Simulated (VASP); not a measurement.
# CoSi: structure and properties in VASP, part 2 of 12

Wanted: the relaxed cell of CoSi and its properties. The start is a computed cell from the Materials Project.

VASP 6.6.1; PBE with D3(BJ), DFT+U (Co d 3 eV), spin-polarised from a ferromagnetic start; plane waves and PAW (Co, Si).

So far: Starting point; Relaxing cell and atoms (PBE + D3(BJ) + U).

## (2) Relaxing cell and atoms (PBE + D3(BJ) + U) (continued)

Parts of OUTCAR (step 2):

```text
ion  position               nearest neighbor table
   1  0.854  0.646  0.354-   5 2.30   6 2.31   7 2.31   8 2.31   7 2.40   8 2.40   6 2.40   2 2.70
                             2 2.70   3 2.70   4 2.70   3 2.70   4 2.70
   2  0.646  0.354  0.854-   6 2.30   5 2.31   7 2.31   8 2.31   5 2.40   7 2.40   8 2.40   1 2.70
                             1 2.70   3 2.70   3 2.70   4 2.70   4 2.70
   3  0.354  0.854  0.646-   7 2.30   6 2.31   5 2.31   8 2.31   6 2.40   5 2.40   8 2.40   1 2.70
                             4 2.70   2 2.70   2 2.70   1 2.70   4 2.70
   4  0.146  0.146  0.146-   8 2.30   6 2.31   7 2.31   5 2.31   6 2.40   5 2.40   7 2.40   2 2.70
                             3 2.70   1 2.70   3 2.70   1 2.70   2 2.70
   5  0.157  0.343  0.657-   1 2.30   2 2.31   3 2.31   4 2.31   3 2.40   4 2.40   2 2.40   8 2.71
                             6 2.71   6 2.71   8 2.71   7 2.71   7 2.71
   6  0.343  0.657  0.157-   2 2.30   1 2.31   3 2.31   4 2.31   1 2.40   3 2.40   4 2.40   8 2.71
                             5 2.71   5 2.71   7 2.71   7 2.71   8 2.71
   7  0.657  0.157  0.343-   3 2.30   2 2.31   1 2.31   4 2.31   2 2.40   1 2.40   4 2.40   8 2.71
                             8 2.71   5 2.71   6 2.71   6 2.71   5 2.71
   8  0.843  0.843  0.843-   4 2.30   2 2.31   3 2.31   1 2.31   2 2.40   1 2.40   3 2.40   5 2.71
                             6 2.71   7 2.71   7 2.71   5 2.71   6 2.71

  LATTYP: Found a simple cubic cell.
 ALAT       =     4.3831181000

 Subroutine GETGRP returns: Found 12 space group operations
 (whereof  3 operations were pure point group operations)

The static configuration has the point symmetry C_3 .
 The point group associated with its full space group is T   .

 Found     24 irreducible k-points:

   k-points           NKPTS =     24   k-points in BZ     NKDIM =     24   number of bands    NBANDS=     43

   dimension x,y,z NGX =    30 NGY =   30 NGZ =   30
   dimension x,y,z NGXF=    60 NGYF=   60 NGZF=   60

   ENCUT  =  400.0 eV  29.40 Ry    5.42 a.u.   7.15  7.15  7.15*2*pi/ulx,y,z

   NELECT =      52.0000    total number of electrons

 k-points in reciprocal lattice and weights: Automatic mesh
   0.00000000  0.00000000  0.00000000       0.005
   0.16666667  0.00000000  0.00000000       0.028
   0.33333333  0.00000000  0.00000000       0.028
   0.50000000  0.00000000  0.00000000       0.014
   0.16666667  0.16666667  0.00000000       0.056
   0.33333333  0.16666667  0.00000000       0.056
  -0.16666667  0.33333333  0.00000000       0.056
   0.50000000  0.16666667  0.00000000       0.028
  -0.16666667  0.50000000  0.00000000       0.028
[...]
0.50000000  0.50000000  0.33333333       0.028
   0.50000000  0.50000000  0.50000000       0.005

 Edisp (eV)   -4.21031

atom =   1  type =  1  l = 2

 onsite density matrix

spin component  1

  0.7671  0.0150 -0.0108 -0.0150  0.0049
  0.0150  0.7671  0.0011 -0.0150 -0.0118
 -0.0108  0.0011  0.7999 -0.0097  0.0000
 -0.0150 -0.0150 -0.0097  0.7671 -0.0069
  0.0049 -0.0118  0.0000 -0.0069  0.7999

spin component  2

 occupancies and eigenvectors

  o =  0.7480  v =  0.0000  0.0000  0.0000  0.0000  0.0000  0.7586 -0.2002  0.2658  0.5584 -0.0440      0.0000  0.0000  0.0000  0.0000  0.0000  0.0000  0.0000  0.0000  0.0000  0.0000
  o =  0.7480  v =  0.0000  0.0000  0.0000  0.0000  0.0000 -0.2068  0.7604  0.0440  0.5536  0.2658      0.0000  0.0000  0.0000  0.0000  0.0000  0.0000  0.0000  0.0000  0.0000  0.0000
  o =  0.7480  v =  0.7262 -0.1019  0.2693  0.6242 -0.0099  0.0000  0.0000  0.0000  0.0000  0.0000      0.0000  0.0000  0.0000  0.0000  0.0000  0.0000  0.0000  0.0000  0.0000  0.0000
  o =  0.7480  v = -0.3015  0.7797  0.0099  0.4781  0.2693  0.0000  0.0000  0.0000  0.0000  0.0000      0.0000  0.0000  0.0000  0.0000  0.0000  0.0000  0.0000  0.0000  0.0000  0.0000
  o =  0.7972  v =  0.0000  0.0000  0.0000  0.0000  0.0000  0.5774  0.5774 -0.0000 -0.5774  0.0000      0.0000  0.0000  0.0000  0.0000  0.0000  0.0000  0.0000  0.0000  0.0000  0.0000
  o =  0.7972  v =  0.5774  0.5774 -0.0000 -0.5774  0.0000  0.0000  0.0000  0.0000  0.0000  0.0000      0.0000  0.0000  0.0000  0.0000  0.0000  0.0000  0.0000  0.0000  0.0000  0.0000
  o =  0.8040  v = -0.2149  0.0667  0.9409 -0.1482 -0.2052  0.0000  0.0000  0.0000  0.0000  0.0000      0.0000  0.0000  0.0000  0.0000  0.0000  0.0000  0.0000  0.0000  0.0000  0.0000
  o =  0.8040  v =  0.0470 -0.2097  0.2052 -0.1626  0.9409  0.0000  0.0000  0.0000  0.0000  0.0000      0.0000  0.0000  0.0000  0.0000  0.0000  0.0000  0.0000  0.0000  0.0000  0.0000
  o =  0.8040  v =  0.0000  0.0000  0.0000  0.0000  0.0000 -0.2153  0.0684  0.9392 -0.1469 -0.2129      0.0000  0.0000  0.0000  0.0000  0.0000  0.0000  0.0000  0.0000  0.0000  0.0000
  o =  0.8040  v =  0.0000  0.0000  0.0000  0.0000  0.0000  0.0453 -0.2091  0.2129 -0.1638  0.9392      0.0000  0.0000  0.0000  0.0000  0.0000  0.0000  0.0000  0.0000  0.0000  0.0000

atom =   2  type =  1  l = 2

 onsite density matrix

spin component  1

  0.7671 -0.0150 -0.0108  0.0150  0.0049
 -0.0150  0.7671 -0.0011 -0.0150  0.0118
 -0.0108 -0.0011  0.7999  0.0097  0.0000
  0.0150 -0.0150  0.0097  0.7671  0.0069
  0.0049  0.0118  0.0000  0.0069  0.7999

spin component  2

 occupancies and eigenvectors

  o =  0.7480  v =  0.0000  0.0000  0.0000  0.0000  0.0000  0.3087  0.7806 -0.0072  0.4719 -0.2694      0.0000  0.0000  0.0000  0.0000  0.0000  0.0000  0.0000  0.0000  0.0000  0.0000
  o =  0.7480  v =  0.0000  0.0000  0.0000  0.0000  0.0000  0.7232  0.0943  0.2694 -0.6289 -0.0072      0.0000  0.0000  0.0000  0.0000  0.0000  0.0000  0.0000  0.0000  0.0000  0.0000
  o =  0.7480  v =  0.7736  0.5085  0.2209 -0.2651 -0.1543  0.0000  0.0000  0.0000  0.0000  0.0000      0.0000  0.0000  0.0000  0.0000  0.0000  0.0000  0.0000  0.0000  0.0000  0.0000
  o =  0.7480  v =  0.1405 -0.5997  0.1543 -0.7402  0.2209  0.0000  0.0000  0.0000  0.0000  0.0000      0.0000  0.0000  0.0000  0.0000  0.0000  0.0000  0.0000  0.0000  0.0000  0.0000
  o =  0.7972  v =  0.0000  0.0000  0.0000  0.0000  0.0000  0.5774 -0.5774  0.0000  0.5774 -0.0000      0.0000  0.0000  0.0000  0.0000  0.0000  0.0000  0.0000  0.0000  0.0000  0.0000
  o =  0.7972  v =  0.5774 -0.5774 -0.0000  0.5774  0.0000  0.0000  0.0000  0.0000  0.0000  0.0000      0.0000  0.0000  0.0000  0.0000  0.0000  0.0000  0.0000  0.0000  0.0000  0.0000
  o =  0.8040  v = -0.2118 -0.0545  0.9512  0.1574 -0.1505  0.0000  0.0000  0.0000  0.0000  0.0000      0.0000  0.0000  0.0000  0.0000  0.0000  0.0000  0.0000  0.0000  0.0000  0.0000
[...]
atom =   4  type =  1  l = 2

 onsite density matrix

spin component  1

  0.7671  0.0150  0.0108  0.0150 -0.0049
  0.0150  0.7671 -0.0011  0.0150  0.0118
  0.0108 -0.0011  0.7999 -0.0097 -0.0000
  0.0150  0.0150 -0.0097  0.7671 -0.0069
 -0.0049  0.0118 -0.0000 -0.0069  0.7999

spin component  2

 occupancies and eigenvectors

  o =  0.7480  v =  0.0000  0.0000  0.0000  0.0000  0.0000  0.2655  0.5082 -0.1885 -0.7737 -0.1926      0.0000  0.0000  0.0000  0.0000  0.0000  0.0000  0.0000  0.0000  0.0000  0.0000
  o =  0.7480  v =  0.0000  0.0000  0.0000  0.0000  0.0000  0.7401 -0.6000 -0.1926 -0.1402  0.1885      0.0000  0.0000  0.0000  0.0000  0.0000  0.0000  0.0000  0.0000  0.0000  0.0000
  o =  0.7480  v =  0.7359 -0.6078 -0.1896 -0.1281  0.1915  0.0000  0.0000  0.0000  0.0000  0.0000      0.0000  0.0000  0.0000  0.0000  0.0000  0.0000  0.0000  0.0000  0.0000  0.0000
  o =  0.7480  v =  0.2769  0.4988 -0.1915 -0.7758 -0.1896  0.0000  0.0000  0.0000  0.0000  0.0000      0.0000  0.0000  0.0000  0.0000  0.0000  0.0000  0.0000  0.0000  0.0000  0.0000
  o =  0.7972  v =  0.0000  0.0000  0.0000  0.0000  0.0000 -0.5774 -0.5774  0.0000 -0.5774 -0.0000      0.0000  0.0000  0.0000  0.0000  0.0000  0.0000  0.0000  0.0000  0.0000  0.0000
  o =  0.7972  v = -0.5774 -0.5774 -0.0000 -0.5774 -0.0000  0.0000  0.0000  0.0000  0.0000  0.0000      0.0000  0.0000  0.0000  0.0000  0.0000  0.0000  0.0000  0.0000  0.0000  0.0000
  o =  0.8040  v =  0.1912 -0.0014  0.9594 -0.1898  0.0838  0.0000  0.0000  0.0000  0.0000  0.0000      0.0000  0.0000  0.0000  0.0000  0.0000  0.0000  0.0000  0.0000  0.0000  0.0000
  o =  0.8040  v = -0.1088  0.2200 -0.0838 -0.1112  0.9594  0.0000  0.0000  0.0000  0.0000  0.0000      0.0000  0.0000  0.0000  0.0000  0.0000  0.0000  0.0000  0.0000  0.0000  0.0000
  o =  0.8040  v =  0.0000  0.0000  0.0000  0.0000  0.0000  0.1857  0.0093  0.9542 -0.1950  0.1303      0.0000  0.0000  0.0000  0.0000  0.0000  0.0000  0.0000  0.0000  0.0000  0.0000
  o =  0.8040  v =  0.0000  0.0000  0.0000  0.0000  0.0000 -0.1180  0.2198 -0.1303 -0.1018  0.9542      0.0000  0.0000  0.0000  0.0000  0.0000  0.0000  0.0000  0.0000  0.0000  0.0000

 average (electrostatic) potential at core
       1 -74.9462       2 -74.9462       3 -74.9462       4 -74.9462       5 -76.7941
       6 -76.7941       7 -76.7941       8 -76.7941

 E-fermi :  12.8545

 spin component 1
 k-point     1 :       0.0000    0.0000    0.0000
  band No.  band energies     occupation
    ...
     23      11.8366      1.00000
     24      11.8366      1.00000
     25      12.8070      0.91025
     26      12.8070      0.91025
     27      12.8070      0.91025
     28      15.6811      0.00000
     29      15.6811      0.00000
     30      15.6811      0.00000
     31      16.0859      0.00000
     32      16.0859      0.00000
    ...

 k-point     2 :       0.1667    0.0000    0.0000
  band No.  band energies     occupation
    ...
     22      11.7855      1.00000
     23      11.8579      1.00000
     24      12.0230      1.00000
     25      12.5585      1.00000
     26      12.7270      0.99984
     27      13.3373      0.00000
     28      14.9831      0.00000
     29      15.1100      0.00000
     30      15.3727      0.00000
     31      15.6038      0.00000
    ...

 k-point     3 :       0.3333    0.0000    0.0000
  band No.  band energies     occupation
    ...
     22      11.6610      1.00000
     23      11.9340      1.00000
     24      12.0718      1.00000
     25      12.3899      1.00000
     26      12.5094      1.00000
     27      13.8486      0.00000
     28      14.4200      0.00000
     29      14.6261      0.00000
     30      14.7989      0.00000
     31      16.1129      0.00000
    ...

 k-point     4 :       0.5000    0.0000    0.0000
  band No.  band energies     occupation
    ...
     22      11.5461      1.00000
     23      12.0575      1.00000
     24      12.0575      1.00000
     25      12.3038      1.00000
     26      12.3038      1.00000
     27      13.9788      0.00000
     28      13.9788      0.00000
     29      14.5690      0.00000
     30      14.5690      0.00000
     31      17.4826      0.00000
    ...

 k-point     5 :       0.1667    0.1667    0.0000
  band No.  band energies     occupation
    ...
     22      11.6744      1.00000
     23      11.8187      1.00000
     24      12.0515      1.00000
     25      12.4682      1.00000
     26      12.7767      0.98606
     27      13.4367      0.00000
     28      14.8257      0.00000
     29      14.9204      0.00000
     30      15.3729      0.00000
     31      15.6735      0.00000
    ...

 k-point     6 :       0.3333    0.1667    0.0000
  band No.  band energies     occupation
    ...
     22      11.5381      1.00000
     23      11.8243      1.00000
     24      12.0604      1.00000
     25      12.2680      1.00000
     26      12.5607      1.00000
     27      13.8758      0.00000
     28      14.6163      0.00000
     29      14.7742      0.00000
     30      15.3001      0.00000
     31      15.8481      0.00000
    ...

 Edisp (eV)   -4.21053

  Total       0.03480     0.03480     0.03480    -0.00000    -0.00000    -0.00000
  in kB       0.68421     0.68421     0.68421    -0.00000    -0.00000    -0.00000
  external pressure =        0.68 kB  Pullay stress =        0.00 kB

  energy-cutoff  :      400.00
  volume of cell :       81.49
      direct lattice vectors                 reciprocal lattice vectors
     4.335383654  0.000000000 -0.000000000     0.230660094 -0.000000000 -0.000000000
    -0.000000000  4.335383654 -0.000000000    -0.000000000  0.230660094  0.000000000
     0.000000000 -0.000000000  4.335383654    -0.000000000  0.000000000  0.230660094

 POSITION                                       TOTAL-FORCE (eV/Angst)
 -----------------------------------------------------------------------------------
      3.70347      2.79961      1.53578        -0.003157      0.003157     -0.003157
      2.79961      1.53578      3.70347         0.003157     -0.003157     -0.003157
      1.53578      3.70347      2.79961        -0.003157     -0.003157      0.003157
      0.63191      0.63191      0.63191         0.003157      0.003157      0.003157
      0.67876      1.48893      2.84645        -0.002660      0.002660     -0.002660
      1.48893      2.84645      0.67876         0.002660     -0.002660     -0.002660
      2.84645      0.67876      1.48893        -0.002660     -0.002660      0.002660
      3.65663      3.65663      3.65663         0.002660      0.002660      0.002660
 -----------------------------------------------------------------------------------
    total drift:                                0.000000     -0.000000      0.000000

  FREE ENERGIE OF THE ION-ELECTRON SYSTEM (eV)
  ---------------------------------------------------
  free  energy   TOTEN  =       -48.2174665656 eV

  energy  without entropy=      -48.2160879981  energy(sigma->0) =      -48.21677728

 reached required accuracy - stopping structural energy minimisation

 total charge
# of ion       s       p       d       tot
------------------------------------------
    1        0.457   0.669   7.760   8.886
    2        0.457   0.669   7.760   8.886
    3        0.457   0.669   7.760   8.886
    4        0.457   0.669   7.760   8.886
    5        0.724   0.915   0.000   1.639
    6        0.724   0.915   0.000   1.639
    7        0.724   0.915   0.000   1.639
    8        0.724   0.915   0.000   1.639
--------------------------------------------------
tot          4.724   6.337  31.038  42.099

 magnetization (x)
# of ion       s       p       d       tot
------------------------------------------
    1        0.000   0.000  -0.000  -0.000
    2        0.000   0.000  -0.000  -0.000
    3        0.000   0.000  -0.000  -0.000
    4        0.000   0.000  -0.000  -0.000
    5        0.000  -0.000   0.000   0.000
    6        0.000  -0.000   0.000   0.000
    7        0.000  -0.000   0.000   0.000
    8        0.000  -0.000   0.000   0.000
--------------------------------------------------
tot          0.000   0.000  -0.000  -0.000

[... 1 further part left out ...]
```

CONTCAR:

```
CoSi
   1.00000000000000
     4.3353836541549402    0.0000000000000000   -0.0000000000000000
    -0.0000000000000000    4.3353836541549402   -0.0000000000000000
     0.0000000000000000   -0.0000000000000000    4.3353836541549402
  Co              Si
     4     4
Direct
     0.8542424463907842    0.6457575536092158    0.3542424463907841
     0.6457575536092158    0.3542424463907841    0.8542424463907842
     0.3542424463907841    0.8542424463907842    0.6457575536092158
     0.1457575536092159    0.1457575536092159    0.1457575536092159
     0.1565623114293269    0.3434376885706731    0.6565623114293269
     0.3434376885706731    0.6565623114293269    0.1565623114293269
     0.6565623114293269    0.1565623114293269    0.3434376885706731
     0.8434376885706731    0.8434376885706731    0.8434376885706731
```

The moments of the start collapse, so the state is non-magnetic; other starts or orders were not tried. A U on the itinerant d states of such a compound is hard to justify; it moves the bands at the Fermi level. Dispersion corrections of this kind ignore metallic screening and tend to overbind metals. The run keeps the 12 symmetry operations of its start, so it cannot find a distortion of lower symmetry.

The steps of the relaxation:

```csv
step,energy less that of the first step (eV),largest force (eV/Å),pressure (GPa),volume (Å³)
1,0.0000,0.0717,-7.80,84.21
2,0.0547,0.1287,11.88,78.11
3,-0.0682,0.0110,-0.16,81.54
4,-0.0682,0.0120,0.02,81.49
5,-0.0682,0.0055,0.07,81.49
```

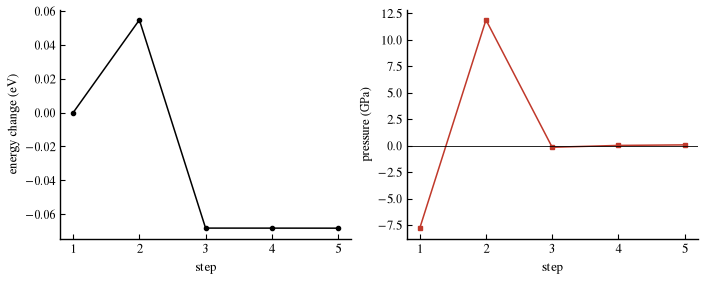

Energy and pressure along the relaxation.

```csv
"conventional cell, symmetrised",before,after,change
a (Å),4.383,4.335,-1.1 %
b (Å),4.383,4.335,-1.1 %
c (Å),4.383,4.335,-1.1 %
volume (Å³/atom),10.53,10.19,-3.2 %
```

The relaxed structure:

```xyz
8
Lattice="4.3354 0.0000 0.0000 0.0000 4.3354 0.0000 0.0000 0.0000 4.3354" Properties=species:S:1:pos:R:3 pbc="T T T"
Co    3.7035    2.7996    1.5358
Co    2.7996    1.5358    3.7035
Co    1.5358    3.7035    2.7996
Co    0.6319    0.6319    0.6319
Si    0.6788    1.4889    2.8464
Si    1.4889    2.8464    0.6788
Si    2.8464    0.6788    1.4889
Si    3.6566    3.6566    3.6566
```

This step gave:

* electrons: 52
* bands: 43
* irreducible k-points: 24
* symmetry operations: 12
* free energy (TOTEN): -48.22 eV
* energy at zero smearing: -48.22 eV
* Fermi energy: 12.85 eV
* pressure: 0.06842 GPa
* metallic: yes
* SCF cycles over all ionic steps: 48

The spin moment in the PAW sphere vanishes on all atoms.

It ends with a largest force of 0.005 eV/Å and a pressure of 0.07 GPa.

Wall times in the study that this comes from, which may hold more runs than are used here (VASP, PBE+U+D3(BJ), spin-polarised, CoSi, 8 atoms, cutoff 400 eV), all on 4 MPI ranks of AMD EPYC 7R43 (Zen 3), shared host:

| run | k-mesh | runs | wall time |
| --- | --- | --- | --- |
| cell relaxation | 6×6×6 | 2 | 35 s to 2.8 min each |
| SCF | 6×6×6 | 8 | 38 s to 3.9 min each |
| SCF and bands | 6×6×6 | 1 | 98 s |
| SCF and DOS | 9×9×9 | 1 | 86 s |
| finite displacements | 7×7×7 | 1 | 14 min |
| SCF and optical response | 9×9×9 | 1 | 3.5 min |

(Part 2 of 12 ends here.)

[Lines on the potential files, build, host, timing and source positions are cut from VASP's logs without a mark.]

[Logs are printed without paths, hosts, clocks, repeated set-up lines and the standing remarks that a program may print on its own settings, such as how far it seeks lower states.]

[Hosts, paths, dates, database ids (printed as entryN), source tags and the programs' standing remarks are cut or masked in the printed files.]

[A measured line is paired with the nearest computed mode of its activity, which favours agreement.]

[In band tables of VASP the shares of atoms and orbitals are scaled to a sum of 1 inside the atoms' spheres.]
